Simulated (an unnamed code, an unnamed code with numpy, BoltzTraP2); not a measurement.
# ThSeO: band edges against volume, part 3 of 3

Aim: follow the gap, extrema and masses of ThSeO with volume.

unnamed code; DFT LDA, scalar-relativistic, plane waves, PAW.

So far, gap on the ground-state mesh (eV): step 2 (the cell as tabulated) 0.726; step 3 (curvature at the band edges) 0.726; step 5 (bands over the whole zone, V/V0 1.05) 0.914; step 6 (curvature at the band edges, V/V0 1.05) 0.914; step 9 (effective masses, V/V0 1.025) 0.808.

## Step 10: Another volume, V/V0 0.975

The next volume of the series.

The cell differs from the one that the last finished run ended in (a 4.038 → 4.004 Å, b 4.038 → 4.004 Å, c 7.206 → 6.971 Å).

Input file input.yaml:

```yaml
crystal:
  lattice:
    - [4.0040656225, 0.0, 0.0]
    - [0.0, 4.0040656225, 0.0]
    - [0.0, 0.0, 6.9709215766]
  atoms:
    - { symbol: Th, position: [0.0, 0.5, 0.1853393609] }
    - { symbol: Th, position: [0.5, 0.0, 0.8146606391] }
    - { symbol: Se, position: [0.0, 0.5, 0.6384934241] }
    - { symbol: Se, position: [0.5, 0.0, 0.3615065759] }
    - { symbol: O, position: [0.0, 0.0, 0.0] }
    - { symbol: O, position: [0.5, 0.5, 0.0] }
kpoints:
  mp_grid: { grid: [8, 8, 4] }
hamiltonian:
  xc: lda
scf:
  occupations: { method: gaussian, width: 0.02 }
output:
  forces: true
  stress: true
  eigenvalues: true
relax:
  adjacent_minimum: "off"
  f_tol: 0.001
  max_steps: 60
  cell: { stress_tol: 0.02, fix: [volume] }
```

The run is started by

```bash
$ dft run input.yaml --threads 4 --pin off --max-ram 9216MiB --backend cpu --events-out ev --progress --plain --runs-dir out
```

Numbers of over 12 decimals in the logs are rounded to 6 here.

Log:

```text
[...]
Crystal: 6 atoms, lattice volume = 111.762 Å³
Basis set: ecut = 420 eV, 2167 PW (Γ)
Bands: 41, of which v1, the nominal top of the filled ones, is band 34 counted from 1 (33 counted from 0)
Symmetry: 16 space group operations
[...]
k-points: 45 of 256
[...]
cell:  # Å, volume = 111.7616 Å³
    - [3.996884, 0, 0.0]
    - [0, 3.996884, 0.0]
    - [0.0, 0.0, 6.995994]
  atoms:
    - { symbol: Th, position: [0, 0.5, 0.187090] }
    - { symbol: Th, position: [0.5, 0, 0.812910] }
    - { symbol: Se, position: [0, 0.5, 0.636865] }
    - { symbol: Se, position: [0.5, 0, 0.363135] }
    - { symbol: O, position: [0, 0, 0] }
    - { symbol: O, position: [0.5, 0.5, 0] }
[key lines of the parts left out:]
SCF converged after 4 iterations
Free energy (F): -37634.824553 eV
Fermi energy:    13.792377 eV
P = ⅓ Tr σ = -2.6603 GPa (-26.603 kbar)
```

The job ended after 25 s (4 threads of Arm Neoverse V2, shared host; peak memory 0.57 GiB).

Relaxation path:

| step | energy less that of the first step (eV) | largest force component (eV/Å) | pressure (GPa) | volume (Å³) |
| --- | --- | --- | --- | --- |
| 1 | 0.0000 | 0.2540 | -2.31 | 111.76 |
| 2 | 0.0083 | 0.5169 | -3.29 | 111.76 |
| 3 | -0.0042 | 0.0262 | -2.67 | 111.76 |
| 4 | -0.0043 | 0.0138 | -2.67 | 111.76 |
| 5 | -0.0043 | 0.0004 | -2.66 | 111.76 |
| 6* | -0.0044 | 0.0004 | -2.66 | 111.76 |
| 7 | -0.0044 | 0.0004 | -2.66 | 111.76 |
| 8* | -0.0044 | 0.0004 | -2.66 | 111.76 |

Relaxation steps marked * repeat the geometry before them on a plane-wave basis chosen anew for their cell, so energy and pressure can jump there. Relaxation step 2 was tried and not accepted.

The run keeps the 16 symmetry operations that it works with, so distortions that break them were not tested.

```csv
"conventional cell, symmetrised",before,after,change
a (Å),4.004,3.997,-0.2 %
b (Å),4.004,3.997,-0.2 %
c (Å),6.971,6.996,+0.4 %
volume (Å³/atom),18.63,18.63,-0.0 %
```

The atoms that moved most (Å, as changes of fractional coordinates times the final cell):

| atom | dx | dy | dz | length |
| --- | --- | --- | --- | --- |
| Th1 | 0.000 | 0.000 | 0.012 | 0.012 |
| Th2 | 0.000 | 0.000 | -0.012 | 0.012 |
| Se3 | 0.000 | 0.000 | -0.011 | 0.011 |
| Se4 | 0.000 | 0.000 | 0.011 | 0.011 |

The relaxation ends with a largest force component of 4.1e-4 eV/Å.

## Step 11: Band mesh and path, V/V0 0.975

Input file input.yaml:

```yaml
crystal:
  lattice:
    - [3.9968843487, 0.0, 0.0]
    - [0.0, 3.9968843487, 0.0]
    - [0.0, 0.0, 6.9959936397]
  atoms:
    - { symbol: Th, position: [0.0, 0.5, 0.1870896837] }
    - { symbol: Th, position: [0.5, 0.0, 0.8129103163] }
    - { symbol: Se, position: [0.0, 0.5, 0.6368645561] }
    - { symbol: Se, position: [0.5, 0.0, 0.3631354439] }
    - { symbol: O, position: [0.0, 0.0, 0.0] }
    - { symbol: O, position: [0.5, 0.5, 0.0] }
kpoints:
  mp_grid: { grid: [8, 8, 4] }
  band_path:
    path:
      - [[0.0, 0.0, 0.0], [0.0, 0.5, 0.0], [0.5, 0.5, 0.0], [0.0, 0.0, 0.0], [0.0, 0.0, 0.5], [0.0, 0.5, 0.5], [0.5, 0.5, 0.5], [0.0, 0.0, 0.5]]
      - [[0.0, 0.5, 0.0], [0.0, 0.5, 0.5]]
      - [[0.5, 0.5, 0.0], [0.5, 0.5, 0.5]]
    npoints: 8
hamiltonian:
  xc: lda
scf:
  occupations: { method: gaussian, width: 0.01 }
  n_extra_bands: 12
output:
  eigenvalues: true
  boltztrap: { nscf_kmesh: [10, 10, 6] }
checkpoint:
  read: start.run
  write: ck
  compress: false
  write_wavefunctions: false
  write_every: 100000
```

Log:

```text
[...]
Crystal: 6 atoms, lattice volume = 111.762 Å³
Basis set: ecut = 420 eV, 2183 PW (Γ)
Bands: 46, of which v1, the nominal top of the filled ones, is band 34 counted from 1 (33 counted from 0)
Symmetry: 16 space group operations
[...]
k-points: 45 of 256
[...]
--- Band table (eV; the first three rows and the last of 45) ---
  k-point 0: bands = [... 30 lower, 11.4219, 13.2041, 13.4840, 13.4840, 14.1003, 15.3116, 15.7982, 16.1090, ... 8 higher]
  k-point 1: bands = [... 30 lower, 11.6090, 12.6563, 13.2595, 13.2595, 14.2764, 15.1388, 15.8034, 16.2197, ... 8 higher]
  k-point 2: bands = [... 30 lower, 11.8440, 11.9448, 12.9872, 12.9872, 14.6693, 14.7477, 15.8091, 16.3222, ... 8 higher]
  k-point 44: bands = [... 30 lower, 11.8841, 11.8841, 12.1254, 12.1254, 15.9408, 15.9408, 16.1297, 16.1297, ... 8 higher]
[key lines of the parts left out:]
SCF converged after 2 iterations
Free energy (F): -37634.824553 eV
Fermi energy:    13.792210 eV
```

The job ended after 7.3 s (4 threads; peak memory 0.54 GiB).

## Step 12: Effective masses, V/V0 0.975

input.yaml, the sections that differ from step 11:

```yaml
kpoints:
  mp_grid: { grid: [8, 8, 4] }
output:
  eigenvalues: true
  eigenstates:
    kpoints:
      - [0.0, 0.0, 0.0]
      - [0.005088991, 0.0, 0.0]
      - [0.0, 0.005088991, 0.0]
      - [0.0, 0.0, 0.008907576]
      - [0.00359846, 0.00359846, 0.0]
      - [0.00359846, -0.00359846, 0.0]
      - [0.00359846, 0.0, 0.006298607]
      - [0.00359846, 0.0, -0.006298607]
      [... 98 more points cut here ...]
# crystal, hamiltonian, scf, checkpoint: as in step 11
```

Log:

```text
[...]
Crystal: 6 atoms, lattice volume = 111.762 Å³
Basis set: ecut = 420 eV, 2183 PW (Γ)
Bands: 46, of which v1, the nominal top of the filled ones, is band 34 counted from 1 (33 counted from 0)
Symmetry: 16 space group operations
[...]
k-points: 45 of 256
[...]
--- Band table (eV; the first three rows and the last of 45) ---
  k-point 0: bands = [... 30 lower, 11.4219, 13.2041, 13.4840, 13.4840, 14.1003, 15.3116, 15.7982, 16.1090, ... 8 higher]
  k-point 1: bands = [... 30 lower, 11.6090, 12.6563, 13.2595, 13.2595, 14.2764, 15.1388, 15.8034, 16.2197, ... 8 higher]
  k-point 2: bands = [... 30 lower, 11.8440, 11.9448, 12.9872, 12.9872, 14.6693, 14.7477, 15.8091, 16.3222, ... 8 higher]
  k-point 44: bands = [... 30 lower, 11.8841, 11.8841, 12.1254, 12.1254, 15.9408, 15.9408, 16.1297, 16.1297, ... 8 higher]
[key lines of the parts left out:]
SCF converged after 2 iterations
Free energy (F): -37634.824553 eV
Fermi energy:    13.792210 eV
```

Run time: 6.3 s. Hardware: 4 threads; peak memory 0.57 GiB.

At V/V0 = 0.975 the gap is 0.62 eV, from Γ to Γ, against 0.81 eV (Γ to Γ) at 1.025.

## Step 13: Another volume, V/V0 0.95

The next volume of the series.

The cell differs from the one that the last finished run ended in (a 3.997 → 3.970 Å, b 3.997 → 3.970 Å, c 6.996 → 6.911 Å).

Input file input.yaml:

```yaml
crystal:
  lattice:
    - [3.9695460977, 0.0, 0.0]
    - [0.0, 3.9695460977, 0.0]
    - [0.0, 0.0, 6.9108244346]
  atoms:
    - { symbol: Th, position: [0.0, 0.5, 0.1853393609] }
    - { symbol: Th, position: [0.5, 0.0, 0.8146606391] }
    - { symbol: Se, position: [0.0, 0.5, 0.6384934241] }
    - { symbol: Se, position: [0.5, 0.0, 0.3615065759] }
    - { symbol: O, position: [0.0, 0.0, 0.0] }
    - { symbol: O, position: [0.5, 0.5, 0.0] }
kpoints:
  mp_grid: { grid: [8, 8, 4] }
hamiltonian:
  xc: lda
scf:
  occupations: { method: gaussian, width: 0.02 }
output:
  forces: true
  stress: true
  eigenvalues: true
relax:
  adjacent_minimum: "off"
  f_tol: 0.001
  max_steps: 60
  cell: { stress_tol: 0.02, fix: [volume] }
```

Log:

```text
[...]
Crystal: 6 atoms, lattice volume = 108.896 Å³
Basis set: ecut = 420 eV, 2151 PW (Γ)
Bands: 41, of which v1, the nominal top of the filled ones, is band 34 counted from 1 (33 counted from 0)
Symmetry: 16 space group operations
[...]
k-points: 45 of 256
[...]
cell:  # Å, volume = 108.8959 Å³
    - [3.969722, 0.0, 0.0]
    - [0.0, 3.969722, 0.0]
    - [0.0, 0.0, 6.910213]
  atoms:
    - { symbol: Th, position: [0, 0.5, 0.188806] }
    - { symbol: Th, position: [0.5, 0, 0.811194] }
    - { symbol: Se, position: [0, 0.5, 0.635844] }
    - { symbol: Se, position: [0.5, 0, 0.364156] }
    - { symbol: O, position: [0, 0, 0] }
    - { symbol: O, position: [0.5, 0.5, 0] }
[key lines of the parts left out:]
SCF converged after 5 iterations
Free energy (F): -37634.842293 eV
Fermi energy:    14.227527 eV
P = ⅓ Tr σ = 0.7684 GPa (7.684 kbar)
```

The job ended after 19 s (4 threads; peak memory 0.56 GiB; 74 s of CPU time).

Step by step:

| step | energy less that of the first step (eV) | largest force component (eV/Å) | pressure (GPa) | volume (Å³) |
| --- | --- | --- | --- | --- |
| 1 | 0.0000 | 0.5340 | 1.61 | 108.90 |
| 2 | 0.0352 | 1.0677 | -0.43 | 108.90 |
| 3 | -0.0150 | 0.0257 | 0.80 | 108.90 |
| 4 | -0.0150 | 0.0076 | 0.77 | 108.90 |
| 5 | -0.0150 | 0.0004 | 0.77 | 108.90 |
| 6* | -0.0150 | 0.0004 | 0.77 | 108.90 |

Relaxation steps marked * repeat the geometry before them on a plane-wave basis chosen anew for their cell, so energy and pressure can jump there. Relaxation step 2 was tried and not accepted.

The run keeps the 16 symmetry operations that it works with, so distortions that break them were not tested.

```
conventional cell, symmetrised  before  after  change
                         a (Å)   3.970  3.970  +0.0 %
                         b (Å)   3.970  3.970  +0.0 %
                         c (Å)   6.911  6.910  -0.0 %
              volume (Å³/atom)   18.15  18.15  -0.0 %
```

The atoms that moved most (Å, as changes of fractional coordinates times the final cell):

```
atom     dx     dy      dz  length
 Th1  0.000  0.000   0.024   0.024
 Th2  0.000  0.000  -0.024   0.024
 Se3  0.000  0.000  -0.018   0.018
 Se4  0.000  0.000   0.018   0.018
```

The relaxation ends with a largest force component of 4.2e-4 eV/Å.

## Step 14: Bands over the whole zone, V/V0 0.95

Input file input.yaml:

```yaml
crystal:
  lattice:
    - [3.9697216822, 0.0, 0.0]
    - [0.0, 3.9697216822, 0.0]
    - [0.0, 0.0, 6.9102131036]
  atoms:
    - { symbol: Th, position: [0.0, 0.5, 0.1888062618] }
    - { symbol: Th, position: [0.5, 0.0, 0.8111937382] }
    - { symbol: Se, position: [0.0, 0.5, 0.6358442144] }
    - { symbol: Se, position: [0.5, 0.0, 0.3641557856] }
    - { symbol: O, position: [0.0, 0.0, 0.0] }
    - { symbol: O, position: [0.5, 0.5, 0.0] }
kpoints:
  mp_grid: { grid: [8, 8, 4] }
  band_path:
    path:
      - [[0.0, 0.0, 0.0], [0.0, 0.5, 0.0], [0.5, 0.5, 0.0], [0.0, 0.0, 0.0], [0.0, 0.0, 0.5], [0.0, 0.5, 0.5], [0.5, 0.5, 0.5], [0.0, 0.0, 0.5]]
      - [[0.0, 0.5, 0.0], [0.0, 0.5, 0.5]]
      - [[0.5, 0.5, 0.0], [0.5, 0.5, 0.5]]
    npoints: 8
hamiltonian:
  xc: lda
scf:
  occupations: { method: gaussian, width: 0.01 }
  n_extra_bands: 12
output:
  eigenvalues: true
  boltztrap: { nscf_kmesh: [10, 10, 6] }
checkpoint:
  read: start.run
  write: ck
  compress: false
  write_wavefunctions: false
  write_every: 100000
```

Log:

```text
[...]
Crystal: 6 atoms, lattice volume = 108.896 Å³
Basis set: ecut = 420 eV, 2151 PW (Γ)
Bands: 46, of which v1, the nominal top of the filled ones, is band 34 counted from 1 (33 counted from 0)
Symmetry: 16 space group operations
[...]
k-points: 45 of 256
[...]
--- Band table (eV; the first three rows and the last of 45) ---
  k-point 0: bands = [... 30 lower, 11.7964, 13.6733, 13.9696, 13.9696, 14.4849, 15.7978, 16.3288, 16.6442, ... 8 higher]
  k-point 1: bands = [... 30 lower, 11.9951, 13.1123, 13.7316, 13.7316, 14.6746, 15.6074, 16.3347, 16.7561, ... 8 higher]
  k-point 2: bands = [... 30 lower, 12.2432, 12.3812, 13.4435, 13.4435, 15.1213, 15.1582, 16.3410, 16.8517, ... 8 higher]
  k-point 44: bands = [... 30 lower, 12.3374, 12.3374, 12.6168, 12.6168, 16.4807, 16.4807, 16.6593, 16.6593, ... 8 higher]
[key lines of the parts left out:]
SCF converged after 2 iterations
Free energy (F): -37634.842293 eV
Fermi energy:    14.227326 eV
```

It took 7.3 s on 4 threads; peak memory 0.53 GiB; 28 s of CPU time.

Electronic bands along the path, in eV, zero at the Fermi level of the run; v1 is the highest filled band, c1 the lowest empty one:

| point | v4 | v3 | v2 | v1 | c1 | c2 | c3 | c4 |
| --- | --- | --- | --- | --- | --- | --- | --- | --- |
| Γ | -2.43 | -0.55 | -0.26 | -0.26 | 0.26 | 1.57 | 2.10 | 2.42 |
| X | -2.41 | -2.41 | -1.76 | -1.76 | 1.93 | 1.93 | 2.66 | 2.66 |
| M | -2.62 | -2.62 | -1.67 | -1.67 | 2.04 | 2.04 | 2.58 | 2.58 |
| Γ | -2.43 | -0.55 | -0.26 | -0.26 | 0.26 | 1.57 | 2.10 | 2.42 |
| Z | -1.98 | -1.85 | -0.78 | -0.78 | 0.89 | 0.93 | 2.11 | 2.62 |
| R | -2.23 | -2.23 | -1.61 | -1.61 | 2.05 | 2.05 | 2.59 | 2.59 |
| A | -1.89 | -1.89 | -1.61 | -1.61 | 2.25 | 2.25 | 2.43 | 2.43 |
| Z | -1.98 | -1.85 | -0.78 | -0.78 | 0.89 | 0.93 | 2.11 | 2.62 |
| jump to X | -2.41 | -2.41 | -1.76 | -1.76 | 1.93 | 1.93 | 2.66 | 2.66 |
| R | -2.23 | -2.23 | -1.61 | -1.61 | 2.05 | 2.05 | 2.59 | 2.59 |
| jump to M | -2.62 | -2.62 | -1.67 | -1.67 | 2.04 | 2.04 | 2.58 | 2.58 |
| A | -1.89 | -1.89 | -1.61 | -1.61 | 2.25 | 2.25 | 2.43 | 2.43 |

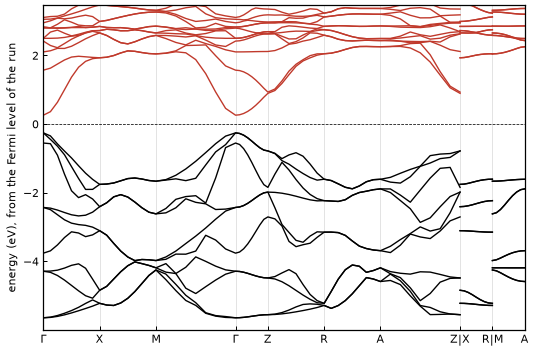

Electronic bands along the path; lines of filled and empty bands in two colours.

On this path the gap is direct, 0.52 eV, with the valence top at Γ and the conduction bottom at Γ.

## Step 15: Effective masses, V/V0 0.95

input.yaml, the sections that differ from step 14:

```yaml
kpoints:
  mp_grid: { grid: [8, 8, 4] }
output:
  eigenvalues: true
  eigenstates:
    kpoints:
      - [0.0, 0.0, 0.0]
      - [0.005054407, 0.0, 0.0]
      - [0.0, 0.005054407, 0.0]
      - [0.0, 0.0, 0.008798357]
      - [0.003574005, 0.003574005, 0.0]
      - [0.003574005, -0.003574005, 0.0]
      - [0.003574005, 0.0, 0.006221378]
      - [0.003574005, 0.0, -0.006221378]
      [... 98 more points cut here ...]
# crystal, hamiltonian, scf, checkpoint: as in step 14
```

Log:

```text
[...]
Crystal: 6 atoms, lattice volume = 108.896 Å³
Basis set: ecut = 420 eV, 2151 PW (Γ)
Bands: 46, of which v1, the nominal top of the filled ones, is band 34 counted from 1 (33 counted from 0)
Symmetry: 16 space group operations
[...]
k-points: 45 of 256
[...]
--- Band table (eV; the first three rows and the last of 45) ---
  k-point 0: bands = [... 30 lower, 11.7964, 13.6733, 13.9696, 13.9696, 14.4849, 15.7978, 16.3288, 16.6442, ... 8 higher]
  k-point 1: bands = [... 30 lower, 11.9951, 13.1123, 13.7316, 13.7316, 14.6746, 15.6074, 16.3347, 16.7561, ... 8 higher]
  k-point 2: bands = [... 30 lower, 12.2432, 12.3812, 13.4435, 13.4435, 15.1213, 15.1582, 16.3410, 16.8517, ... 8 higher]
  k-point 44: bands = [... 30 lower, 12.3374, 12.3374, 12.6168, 12.6168, 16.4807, 16.4807, 16.6593, 16.6593, ... 8 higher]
[key lines of the parts left out:]
SCF converged after 2 iterations
Free energy (F): -37634.842293 eV
Fermi energy:    14.227326 eV
```

It took 6.3 s on 4 threads; peak memory 0.56 GiB.

Principal masses from central differences at 0.008 and 0.03 1/Å; none where several bands meet, where no mass tensor could be fitted or where the gap at the point is too small for a parabola. Band extrema:

```
      band  point  k1  k2  k3  valleys in the zone  degeneracy  E - E_VBM (eV)  direct gap there (eV)  m1 (m_e)  m2 (m_e)  m3 (m_e)  DOS mass of one valley (m_e)  conductivity mass (m_e)  non-parabolicity (1/eV)
conduction      Γ   0   0   0                    1           1          0.5153                 0.5153     0.353     0.353      0.99                         0.498                    0.449                        -
   valence      Γ   0   0   0                    1           2               0                 0.5153         -         -         -                             -                        -                        -
```

At V/V0 = 0.95 the gap is 0.52 eV, from Γ to Γ, against 0.62 eV (Γ to Γ) at 0.975.

## Step 16: The series

This step: DFT LDA, scalar-relativistic, plane waves, PAW (unnamed code with numpy post-processing).

Series, by row:

```csv
V/V0,pressure (GPa),gap (eV),VBM,CBM,electron conductivity mass (m_e),hole conductivity mass (m_e)
1.05,-9.04,0.9138,Γ,Γ,0.517,0.961
1.025,-7.77,0.8082,Γ,Γ,0.501,0.587
1,-5.74,0.7263,Γ,Γ,0.486,0.47
0.975,-2.66,0.6164,Γ,Γ,0.466,0.437
0.95,0.77,0.5153,Γ,Γ,0.449,0.405
```

Table of gap by pressure:

```csv
pressure (GPa),gap (eV)
-9.04,0.914
-7.77,0.808
-5.74,0.726
-2.66,0.616
0.77,0.515
```

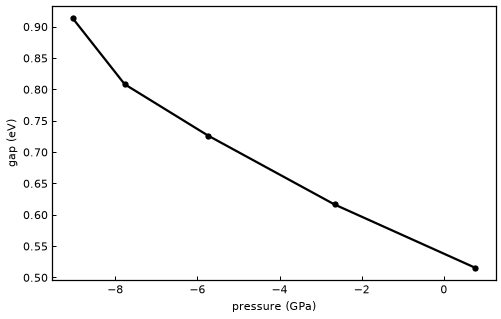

Gap, plotted against pressure.

## Step 17: Summary of results

```json
{
  "V/V0, first and last": "1.05 and 0.95",
  "pressure (GPa), first and last": "-9.04 and 0.77",
  "gap (eV), first and last": "0.9138 and 0.5153",
  "electron conductivity mass (m_e), first and last": "0.517 and 0.449",
  "hole conductivity mass (m_e), first and last": "0.961 and 0.405"
}
```

In words: A parabola through the 4 points from -7.8 to 0.8 GPa with the conduction minimum at Γ gives a gap of 0.54 eV and a slope of -28 meV/GPa at zero pressure. The gap narrows with pressure over the whole range. A real crystal may change phase within this range. Semilocal functionals usually give gaps that are too small, and light masses that are too light along with them. Spin–orbit coupling is left out, which can shift and split bands of the heavier elements.

[Launcher and loader lines and one remark on files are left out of these logs.]

[Logs are printed without paths, hosts, clocks, repeated set-up lines and the standing remarks that a program may print on its own settings, such as how far it seeks lower states.]

[Hosts, paths, dates, database ids (printed as entryN), source tags and the programs' standing remarks are cut or masked in the printed files.]
